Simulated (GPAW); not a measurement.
AlP (F-43m): refractive index against wavelength

The refractive index of AlP (F-43m) below the direct gap (3.16 eV on the mesh) is read from one computed spectrum, n = √(Re ε).

Cell: a, b, c = 3.854, 3.854, 3.854 Å (primitive vectors), 2 atoms.

Method: GPAW 26.7.0, LDA, RPA, k-mesh 16×16×16, local fields up to 50 eV, Lorentzian half width 0.15 eV.

Launch of the response step: `OMP_NUM_THREADS=1 python df.py`. The run took 64 s, its band step included, on 1 thread of Arm Neoverse V1 (shared host).

```
wavelength (nm)  photon energy E (eV)       n
           2000                 0.620  2.8444
           1550                 0.800  2.8585
           1310                 0.946       ?
           1064                 1.165  2.9000
            850                 1.459  2.9475
            700                 1.771  3.0153
            633                 1.959  3.0666
```

In the single-oscillator model n² − 1 = E₀E_d/(E₀² − E²), so 1/(n² − 1) = E₀/E_d − E²/(E₀E_d) is linear in E².

Working, on the rows shown:

| x = E² (eV²) | y = 1/(n² − 1) |
| --- | --- |
| 0.384302 | 0.141032 |
| 0.639837 | 0.13945 |
| 1.35784 | 0.134953 |
| 2.12762 | 0.130077 |
| 3.13716 | 0.123578 |
| 3.83641 | 0.11899 |

Means: x̄ = 1.9139, ȳ = 0.13135. Σ(x − x̄)(y − ȳ) = -0.06067, Σ(x − x̄)² = 9.51. Slope = -0.06067 / 9.51 = -0.00638; intercept = ȳ − slope · x̄ = 0.14356. Turned back into n, the line misses the rows shown by at most 0.001.

Problem. Fill in the last column of the withheld row.

Solution. At x = 0.89576 the line gives y = 0.13784, that is 2.8731. The run gave 2.8730, so the interpolation is off by 9.7e-05, 0.0 % of the range in the table.

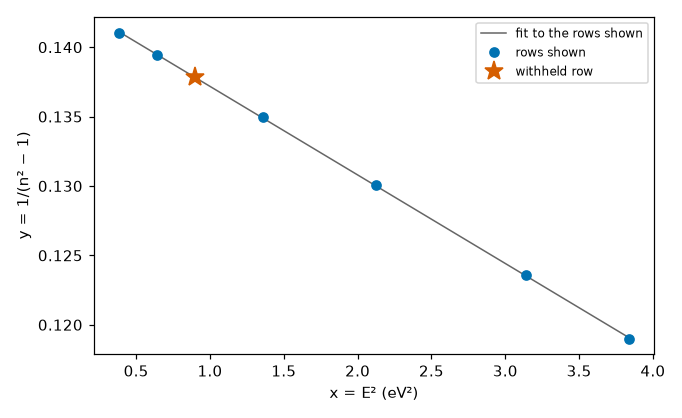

Refitted with all rows, the slope is -0.006381 and the intercept 0.14356. These give E₀ = √(intercept/−slope) = 4.74 eV and E_d = E₀/intercept = 33.0 eV; E₀ is 1.5 times the direct gap. The electronic limit at long wavelengths, without lattice vibrations, is n = √(1 + 1/intercept) = 2.822. The cell comes from an older database entry, whose edges can be off by a per cent or so. Excitons are left out; LDA gaps are as a rule too small. The values come from a sum over the points of one k-mesh and carry its error, which grows as the direct gap shrinks.

[Logs are printed without paths, hosts, clocks, repeated set-up lines and the standing remarks that a program may print on its own settings, such as how far it seeks lower states.]
